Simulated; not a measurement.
## Density-of-states calculation of CsGdZnSe3 (part 1 of 3)

The run: density-of-states calculation of CsGdZnSe3 (disordered cell, 18 atoms in the cell). Method and program: DFT PBE, scalar-relativistic, plane waves, PAW, spin-polarised.

The structure derives from an entry of the Crystallography Open Database. It belongs to a series of runs on one base structure; here: the glass on a finer mesh. Figures and captions count atoms from 1; the log counts them from 0 in places.

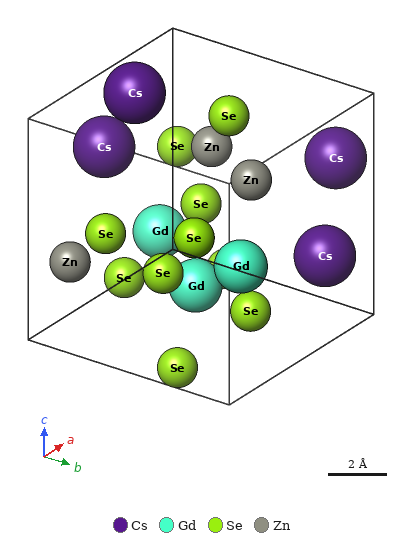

**Figure 1.** The structure (spheres-only view of the cell of the calculation, seen at an oblique angle).

Input:
```yaml
crystal:
  lattice:
    - [8.5616663263, 0.0, 0.0]
    - [0.0, 8.5616663263, 0.0]
    - [0.0, 0.0, 8.5616663263]
  atoms:
    - { symbol: Cs, position: [0.2514809546, 0.1966644306, 0.8277888768] }
    - { symbol: Cs, position: [0.7226381997, 1.0098048811, 0.823670218] }
    - { symbol: Cs, position: [0.7260377095, 0.9536392428, 0.363072043] }
    - { symbol: Gd, position: [0.3263121241, 0.5976375112, 0.2880941237], spin: 7.56 }
    - { symbol: Gd, position: [0.0334850828, 0.630042444, 0.6624139762], spin: 7.59 }
    - { symbol: Gd, position: [0.851027715, 0.4454996725, 0.1146922604], spin: 7.57 }
    - { symbol: Se, position: [0.4843260599, 0.3230809259, 0.1974939304] }
    - { symbol: Se, position: [0.9534551272, 0.1405531749, 0.1124327768] }
    - { symbol: Se, position: [0.3752804595, 0.5899907117, 0.6348478965] }
    - { symbol: Se, position: [0.042365391, 0.4478306292, 0.3958415368] }
    - { symbol: Se, position: [0.060502098, 0.9434909614, 0.5746639511] }
    - { symbol: Se, position: [0.8278516706, 0.4031996656, 0.7930059468] }
    - { symbol: Se, position: [0.1177292119, 0.6579690307, 1.0200406633] }
    - { symbol: Se, position: [0.5816869204, 0.687847996, 0.0938310455] }
    - { symbol: Se, position: [0.3768077061, 0.1141190556, 0.3595775638] }
    - { symbol: Zn, position: [0.6858843943, 0.6166095531, 0.6235111856] }
    - { symbol: Zn, position: [0.0979984904, 0.1379548869, 0.3526115483] }
    - { symbol: Zn, position: [0.3777411538, 0.6410339817, 0.9081722013] }
basis:
  ecutwfc: 420
kpoints:
  mp_grid: { grid: [2, 2, 2] }
hamiltonian:
  xc: pbe
scf:
  occupations: { method: gaussian, width: 0.05 }
  lower_state_search: "off"
  n_extra_bands: 126
output:
  forces: true
  stress: true
  eigenvalues: true
  populations: true
  hubbard: { sites: [{ species: Gd, l: f }] }
  dos: { projected: true, de: 0.05 }
  bader: true
  write_density: true
  write_potential: true
  elf: true
  volumetric_format: npy
magnetization:
  spin_polarized: true
checkpoint:
  read: start.run
  write: ck
  compress: false
  write_wavefunctions: false
  write_every: 100000
```

Command:
```bash
dft run input.yaml --threads 8 --pin off --max-ram 14336MiB --backend cpu --events-out ev --progress --plain --runs-dir out
```

Log:
```
Warning: checkpoint.read: spin seed differs: saved a3d4da6db9a6…, current 1c3ec703d4e1…; the loaded state replaces the seed-built initial guess (but the starting_ns of a DFT+U solve that opens without the state's occupation matrices), so the run may converge into the producing seed's basin, or, where the symmetry group that follows from this deck's starting moments and starting_ns does not hold the saved magnetisation, lose that magnetisation at its first build. Where atoms have moved since the state was saved, this difference can also decide whether moments are moved with them. A self-consistent run of this deck without the state starts from its starting moments and, under a DFT+U term, its starting_ns
Gd: projections on atomic orbitals take those of the free atom [Kr 4d10] 4f7 5s2 5p6 5d1 6s2, of charge +0.00 (hamiltonian.pseudopotentials.projection_atoms); the dataset's partial waves leave at most 2.5e-4 of an orbital's norm unspanned inside its sphere
scf.n_extra_bands = 126 over 131 filled bands (N_el = 261.0): the run solves 257 bands
Engine: dft, aarch64-unknown-linux-gnu
Pseudopotentials: kind: paw
Pseudopotential: Cs, paw, valence charge 9, recommended cutoff 420 eV (normal), Cs.paw
Pseudopotential: Gd, paw, valence charge 18, recommended cutoff 420 eV (normal), Gd.paw
Pseudopotential: Se, paw, valence charge 16, recommended cutoff 420 eV (normal), Se.paw
Pseudopotential: Zn, paw, valence charge 12, recommended cutoff 420 eV (normal), Zn.paw
Functional definition: PBE
  parameter kappa = 0.804
  parameter beta = 0.06672455060314922
  exchange = pbe_x(kappa = kappa, mu = beta*pi^2/3)
  correlation = pbe_c(beta = beta)
Crystal: 18 atoms, lattice volume = 627.588 Å³
Basis set: ecut = 420 eV, 12197 PW (Γ), exchange–correlation on 120×120×120 points (8 copies of the dense FFT grid, shifted against one another)
Bands: 257, of which v1, the nominal top of the filled ones, is band 131 counted from 1 (130 counted from 0)
Symmetry: 1 space group operations
Space group: P1 (ITA 1), of the structure as read, at distance tolerance 8.6e-5 Å
Magnetic group: BNS 1.1 (UNI 1), of the structure as read, at distance tolerance 8.6e-5 Å
k-points: 8
Non-local potential: Cs, projectors of the file, l = 0: 3, l = 1: 2, l = 2: 2, l = 3: 2
Non-local potential: Gd, projectors of the file, l = 0: 3, l = 1: 2, l = 2: 2, l = 3: 3
Non-local potential: Se, projectors of the file, l = 0: 2, l = 1: 2, l = 2: 3, l = 3: 1
Non-local potential: Zn, projectors of the file, l = 0: 2, l = 1: 2, l = 2: 3, l = 3: 1
PAW form: soft (Blöchl's): semilocal exchange-correlation on the pseudo side does not see the compensation charge
PAW one-centre angular grid: Cs, 194 points (default); XC on 64 Gauss nodes
PAW one-centre angular grid: Gd, 590 points (default); XC on 64 Gauss nodes
PAW one-centre angular grid: Se, 590 points (default); XC on 64 Gauss nodes
PAW one-centre angular grid: Zn, 590 points (default); XC on 64 Gauss nodes
Initial density: read from a saved state, or passed on in memory by an earlier SCF of this step, an earlier step, the calling program or the single point that the run made first
Stability of the state it starts from, as read at its close in the collinear treatment: not read negative (Ritz values of 1 − χ₀K, real part plus size of imaginary part, from 1.1 to 1.1, by its mixing steps under no symmetry); its run was given moments
Starting moments: Σ|m| = 22.72 μB on 3 of 18 sites; this step starts from the density that it was given
Initial wavefunctions: pseudopotential atomic-orbital guess
Functional: x = pbe(κ = 0.804, μ = 0.2195149727645171), c = pbe(β = 0.06672455060314922)
iter 1 solved again at ethr=1.02e-3 eV; its pass at ethr=3.10e-3 eV (dr2=2.65e0 eV) is discarded
SCF iter   1: F=—  HF=-104206.995329 eV  |F-HF|=—  |Δ(HF+E_count)|=         —  Δρ=1.69e-2 (↑2.14e-3 ↓1.69e-2)  dr2=2.60e0  dr2_m=4.13e-1  M=20.176 μB ∫|m|=20.771 μB  β_m=0.30  ethr=1.02e-3  ⟨swp⟩=6.2  Hψ=25916  notcnv=0
preconditioner: auto → none  [metal: Δε(μ)=0.042 eV  Ē_g=13.611 eV  σ=0.050 eV  W_gap=0.44  n_scr=146 (ndim 8)  ℏωp=17.6 eV  f_vac=0.174  D(μ)=21.09/eV (n_scr^D=170)]
SCF iter   2: F=—  HF=-104208.062125 eV  |F-HF|=—  |Δ(HF+E_count)|=    1.07e0  Δρ=1.08e-2 (↑6.09e-3 ↓1.08e-2)  dr2=3.74e0  dr2_m=4.06e-2  M=21.000 μB ∫|m|=21.226 μB  β_m=0.23  ethr=9.96e-4  ⟨swp⟩=4.9  Hψ=8920  notcnv=0  defer=450
preconditioner: auto → Resta (q_TF=auto, 2.357 Å⁻¹)  ε∞=2.6  [insulator: Δε(μ)=0.580 eV  Ē_g=13.860 eV  σ=0.050 eV  W_gap=1.00  n_scr=146 (ndim 8)  ℏωp=17.8 eV  f_vac=0.175  D(μ)=0.00/eV (n_scr^D=0)  ε∞_Penn≈2.6]
spin=Collinear: Resta preconditioning applied to the charge; magnetization (m = ρ↑ − ρ↓) channel mixes plain (no charge-response kernel on spin).
SCF iter   3: F=—  HF=-104207.190651 eV  |F-HF|=—  |Δ(HF+E_count)|=   8.71e-1  Δρ=7.15e-3 (↑2.20e-3 ↓7.15e-3)  dr2=9.96e-1  dr2_m=4.37e-2  M=21.000 μB ∫|m|=21.236 μB  β_m=0.26  ethr=9.96e-4  ⟨swp⟩=2.6  Hψ=6715  notcnv=0  defer=1772
SCF iter   4: F=—  HF=-104206.962827 eV  |F-HF|=—  |Δ(HF+E_count)|=   2.28e-1  Δρ=3.24e-3 (↑9.84e-4 ↓3.24e-3)  dr2=1.11e-1  dr2_m=1.57e-2  M=21.000 μB ∫|m|=21.201 μB  β_m=0.53  ethr=3.81e-4  ⟨swp⟩=3.2  Hψ=5493  notcnv=0  defer=1673
SCF iter   5: F=—  HF=-104206.953062 eV  |F-HF|=—  |Δ(HF+E_count)|=   9.76e-3  Δρ=1.52e-3 (↑5.31e-4 ↓1.52e-3)  dr2=3.62e-2  dr2_m=2.20e-3  M=20.895 μB ∫|m|=21.098 μB  β_m=0.46  ethr=4.27e-5  ⟨swp⟩=2.0  Hψ=5471  notcnv=0  defer=1662
SCF iter   6: F=—  HF=-104206.953121 eV  |F-HF|=—  |Δ(HF+E_count)|=   5.90e-5  Δρ=3.91e-3 (↑5.46e-4 ↓3.91e-3)  dr2=1.42e-1  dr2_m=2.09e-2  M=20.757 μB ∫|m|=21.002 μB  β_m=0.37  ethr=1.39e-5  ⟨swp⟩=2.0  Hψ=3846  notcnv=0  defer=1662  recentre
SCF iter   7: F=—  HF=-104206.949914 eV  |F-HF|=—  |Δ(HF+E_count)|=   3.21e-3  Δρ=6.38e-4 (↑1.53e-4 ↓6.38e-4)  dr2=3.97e-3  dr2_m=6.89e-4  M=20.963 μB ∫|m|=21.158 μB  β_m=0.37  ethr=1.39e-5  ⟨swp⟩=2.0  Hψ=3691  notcnv=0  defer=1696
SCF iter   8: F=—  HF=-104206.949963 eV  |F-HF|=—  |Δ(HF+E_count)|=   4.84e-5  Δρ=4.44e-4 (↑8.73e-5 ↓4.44e-4)  dr2=2.18e-3  dr2_m=2.30e-4  M=20.925 μB ∫|m|=21.127 μB  β_m=0.37  ethr=1.52e-6  ⟨swp⟩=2.0  Hψ=2596  notcnv=0  defer=1696
SCF iter   9: F=—  HF=-104206.949908 eV  |F-HF|=—  |Δ(HF+E_count)|=   5.43e-5  Δρ=5.84e-5 (↑4.68e-5 ↓5.84e-5)  dr2=8.99e-5  dr2_m=2.76e-6  M=20.942 μB ∫|m|=21.141 μB  β_m=0.41  ethr=8.37e-7  ⟨swp⟩=1.0  Hψ=2328  notcnv=0  defer=1696
SCF iter  10: F=—  HF=-104206.949752 eV  |F-HF|=—  |Δ(HF+E_count)|=   1.57e-4  Δρ=3.97e-5 (↑2.44e-5 ↓3.97e-5)  dr2=2.31e-5  dr2_m=3.06e-6  M=20.946 μB ∫|m|=21.145 μB  β_m=0.48  ethr=3.44e-8  ⟨swp⟩=2.0  Hψ=3809  notcnv=0  defer=1760
SCF iter  11: F=—  HF=-104206.949771 eV  |F-HF|=—  |Δ(HF+E_count)|=   1.88e-5  Δρ=2.51e-5 (↑1.44e-5 ↓2.51e-5)  dr2=7.70e-6  dr2_m=9.92e-7  M=20.946 μB ∫|m|=21.146 μB  β_m=0.46  ethr=8.85e-9  ⟨swp⟩=2.0  Hψ=3052  notcnv=0  defer=1760
SCF iter  12: F=—  HF=-104206.949777 eV  |F-HF|=—  |Δ(HF+E_count)|=   6.56e-6  Δρ=2.32e-5 (↑3.62e-6 ↓2.32e-5)  dr2=4.38e-6  dr2_m=8.16e-7  M=20.945 μB ∫|m|=21.145 μB  β_m=0.66  ethr=2.95e-9  ⟨swp⟩=2.0  Hψ=3626  notcnv=0  defer=1760
SCF iter  13: F=—  HF=-104206.949780 eV  |F-HF|=—  |Δ(HF+E_count)|=   3.38e-6  Δρ=3.03e-5 (↑4.53e-6 ↓3.03e-5)  dr2=7.87e-6  dr2_m=1.32e-6  M=20.945 μB ∫|m|=21.145 μB  β_m=0.83  ethr=1.68e-9  ⟨swp⟩=2.0  Hψ=3044  notcnv=0  defer=1760
SCF iter  14: F=—  HF=-104206.949790 eV  |F-HF|=—  |Δ(HF+E_count)|=   9.52e-6  Δρ=4.39e-5 (↑7.53e-6 ↓4.39e-5)  dr2=2.01e-5  dr2_m=2.67e-6  M=20.943 μB ∫|m|=21.143 μB  β_m=0.13  ethr=1.68e-9  ⟨swp⟩=2.0  Hψ=3728  notcnv=0  defer=1760
SCF iter  15: F=—  HF=-104206.949792 eV  |F-HF|=—  |Δ(HF+E_count)|=   1.84e-6  Δρ=8.15e-6 (↑3.59e-6 ↓8.15e-6)  dr2=8.20e-7  dr2_m=1.19e-7  M=20.944 μB ∫|m|=21.144 μB  β_m=0.54  ethr=1.68e-9  ⟨swp⟩=2.0  Hψ=3728  notcnv=0  defer=1760
SCF iter  16: F=—  HF=-104206.949792 eV  |F-HF|=—  |Δ(HF+E_count)|=   3.76e-7  Δρ=9.21e-6 (↑1.89e-6 ↓9.21e-6)  dr2=8.20e-7  dr2_m=1.02e-7  M=20.944 μB ∫|m|=21.145 μB  β_m=0.65  ethr=3.14e-10  ⟨swp⟩=2.0  Hψ=3661  notcnv=0  defer=1760
SCF iter  17: F=—  HF=-104206.949793 eV  |F-HF|=—  |Δ(HF+E_count)|=   4.39e-7  Δρ=8.42e-6 (↑1.56e-6 ↓8.42e-6)  dr2=7.42e-7  dr2_m=9.38e-8  M=20.944 μB ∫|m|=21.144 μB  β_m=0.67  ethr=3.14e-10  ⟨swp⟩=2.0  Hψ=3711  notcnv=0  defer=1760
SCF iter  18: F=—  HF=-104206.949793 eV  |F-HF|=—  |Δ(HF+E_count)|=   1.55e-7  Δρ=7.60e-6 (↑1.94e-6 ↓7.60e-6)  dr2=5.44e-7  dr2_m=7.93e-8  M=20.943 μB ∫|m|=21.144 μB  β_m=0.67  ethr=2.84e-10  ⟨swp⟩=2.0  Hψ=3664  notcnv=0  defer=1760
SCF iter  19: F=—  HF=-104206.949793 eV  |F-HF|=—  |Δ(HF+E_count)|=   1.32e-7  Δρ=9.30e-6 (↑1.90e-6 ↓9.30e-6)  dr2=7.59e-7  dr2_m=1.17e-7  M=20.944 μB ∫|m|=21.145 μB  β_m=0.70  ethr=2.08e-10  ⟨swp⟩=2.0  Hψ=3321  notcnv=0  defer=1760
SCF iter  20: F=—  HF=-104206.949793 eV  |F-HF|=—  |Δ(HF+E_count)|=   1.75e-7  Δρ=6.05e-6 (↑2.81e-6 ↓6.05e-6)  dr2=3.12e-7  dr2_m=4.29e-8  M=20.944 μB ∫|m|=21.145 μB  β_m=0.55  ethr=2.08e-10  ⟨swp⟩=2.0  Hψ=3728  notcnv=0  defer=1760
SCF iter  21: F=—  HF=-104206.949794 eV  |F-HF|=—  |Δ(HF+E_count)|=   4.64e-7  Δρ=1.05e-5 (↑1.74e-6 ↓1.05e-5)  dr2=1.07e-6  dr2_m=1.62e-7  M=20.945 μB ∫|m|=21.145 μB  β_m=0.59  ethr=1.20e-10  ⟨swp⟩=2.0  Hψ=3728  notcnv=0  defer=1760  recentre
SCF iter  22: F=—  HF=-104206.949794 eV  |F-HF|=—  |Δ(HF+E_count)|=   7.56e-7  Δρ=1.05e-5 (↑2.78e-6 ↓1.05e-5)  dr2=1.18e-6  dr2_m=1.28e-7  M=20.944 μB ∫|m|=21.144 μB  β_m=0.45  ethr=1.20e-10  ⟨swp⟩=2.0  Hψ=3728  notcnv=0  defer=1760
SCF iter  23: F=—  HF=-104206.949795 eV  |F-HF|=—  |Δ(HF+E_count)|=   2.70e-7  Δρ=4.22e-6 (↑1.34e-6 ↓4.22e-6)  dr2=7.19e-8  dr2_m=2.05e-8  M=20.944 μB ∫|m|=21.144 μB  β_m=0.51  ethr=3.83e-11  ⟨swp⟩=14.9  Hψ=35320  notcnv=0
SCF iter  24: F=—  HF=-104206.949795 eV  |F-HF|=—  |Δ(HF+E_count)|=   8.09e-8  Δρ=6.13e-6 (↑9.53e-7 ↓6.13e-6)  dr2=3.58e-7  dr2_m=4.92e-8  M=20.944 μB ∫|m|=21.144 μB  β_m=0.63  ethr=2.75e-11  ⟨swp⟩=9.2  Hψ=18413  notcnv=0  recentre
SCF iter  25: F=—  HF=-104206.949795 eV  |F-HF|=—  |Δ(HF+E_count)|=   4.80e-8  Δρ=5.71e-6 (↑1.14e-6 ↓5.71e-6)  dr2=3.36e-7  dr2_m=4.43e-8  M=20.944 μB ∫|m|=21.145 μB  β_m=0.51  ethr=2.75e-11  ⟨swp⟩=2.0  Hψ=3726  notcnv=0
SCF iter  26: F=-104206.949795 eV  HF=-104206.949795 eV  |F-HF|=1.89e-8  |Δ(HF+E_count)|=   1.83e-8  Δρ=1.72e-6 (↑4.10e-7 ↓1.72e-6)  dr2=2.74e-8  dr2_m=3.78e-9  M=20.944 μB ∫|m|=21.144 μB  ethr=2.75e-11  ⟨swp⟩=6.0  Hψ=16739  notcnv=0
SCF 1 converged in 26 iterations: F = -104206.949795 eV  dr2 = 2.74e-8
  greatest PAW one-centre occupation: 1.000 electrons in one spin orbital (limit 2), on the Se atom at site 14 (counted from 0), in its partial waves of l = 2
```

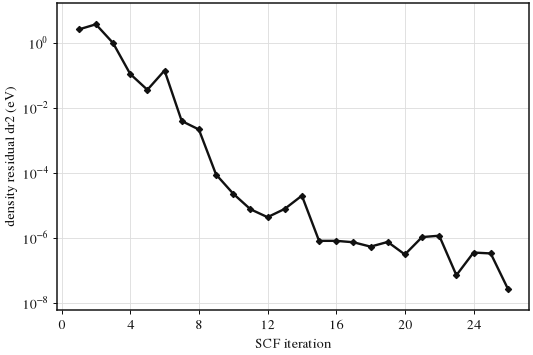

**Figure 2.** Convergence of the self-consistent field: density residual dr2 against the SCF iteration. The residual falls unevenly and jumps up by a factor of two or more 4 times on the way down.

```
SCF converged after 26 iterations
Magnetization: 20.9440 μB (140.9720 up, 120.0280 down)
Absolute magnetization: 21.1436 μB (∫|ρ↑−ρ↓|, with the PAW one-centre terms)
Spin contamination: 0.0622 ħ² per cell (⟨S²⟩ above its minimum at these occupations)
Per-site moments (μB) at R_I (Å): [(0.0004677120981129402, 1.4330208557376611), (0.0008806075623801404, 1.3848330493125287), (0.0019526365036169017, 1.3574162322349586), (6.842024991678076, 1.1636259629558685), (6.857102906564347, 1.1407999129249629), (6.862361517915476, 1.13613260619156), (-0.011006823666971836, 1.0082108504535119), (-0.004158502418518305, 0.9900408675659594), (-0.0011547188182262696, 0.9820227807605255), (-0.007528270448617071, 1.1223147286750124), (-0.0016459133689294746, 1.0508147895745574), (0.0029260465268123193, 1.0852511605510253), (-0.009449437742910832, 1.0014532699086975), (-0.004631865689229634, 0.9879552728609294), (0.006175793661335577, 0.9885649730952691), (0.007232141632057429, 1.0852511605510253), (0.000757665271107436, 0.9885649730952691), (-0.0003575326014604585, 0.9820227807605255)]
Free energy (F): -104206.949795 eV
Harris-Foulkes:  -104206.949795 eV  (|F-HF|=1.89e-8)
Internal energy: -104206.945537 eV  (E = F + TS)
E sigma→0 (E₀):  -104206.947666 eV
Entropy (-TS):   -0.004258 eV (-0.237 meV/atom)
Fermi energy:    6.389419 eV
--- Per-component energies (eV) ---
  E_band       = -4210.465653
  E_kinetic    = 3089.496231
  E_local      = -45410.600185  (includes V_loc(G=0)·N_el)
  E_nonlocal   = -2552.898923
  E_hartree    = 21217.606080
  E_xc         = -2571.795728
  E_vxc        = -2176.517830  (∫ρ·V_xc dr)
  E_paw        = -57236.462404  (= ΣΔE_a)
  E_vpaw       = 404.853029  (= ΣTr[D̂ρ^β])
  E_aug_tail   = -0.006421  (compensation charges beyond the density's cutoff)
  E_ewald      = -20742.284187
  E_smearing   = -0.004258  (= −TS)
  E_closure    = -0.000000  (closes the sum)
  Σ components = -104206.949795   (vs F -104206.949795, Δ=0.00e0)
--- Forces (eV/Å), atoms counted from 1 ---
  atom   1  Cs    -0.00881958     0.04949722     0.01947451
  atom   2  Cs    -0.07879902    -0.03237447     0.00459715
  atom   3  Cs    -0.10729208    -0.13456218    -0.01436178
  atom   4  Gd    -0.43684597    -0.13579763     0.23226960
  atom   5  Gd     0.00523788     0.21906418     0.49399142
  atom   6  Gd    -0.05449013     0.05364858    -0.08169180
  atom   7  Se     0.11243194     0.03841936    -0.00552623
  atom   8  Se     0.16957764    -0.04808486    -0.02923062
  atom   9  Se     0.20782525    -0.13875839    -0.07701608
  atom  10  Se     0.00969650    -0.07553345    -0.18336684
  atom  11  Se     0.07697853     0.04360417    -0.20391508
  atom  12  Se    -0.04226628    -0.01767861     0.03294391
  atom  13  Se     0.10299394     0.06644333    -0.02921522
  atom  14  Se     0.07856686    -0.02722478    -0.25643118
  atom  15  Se    -0.04218662     0.08938668     0.11859768
  atom  16  Zn    -0.01409652     0.01913491    -0.10977718
  atom  17  Zn     0.01052914     0.02731115     0.08399731
  atom  18  Zn     0.01097461     0.00350539     0.00465756
  max |Σ_I F_I| component: 1.61e-5 eV/Å
```

Run time: the PBE single point behind this (18 atoms in its input) needed 1.7 min (wall time) on 8 threads of Arm Neoverse V1, with a peak memory of 5.4 GiB. The host was shared, and the program was a development build.
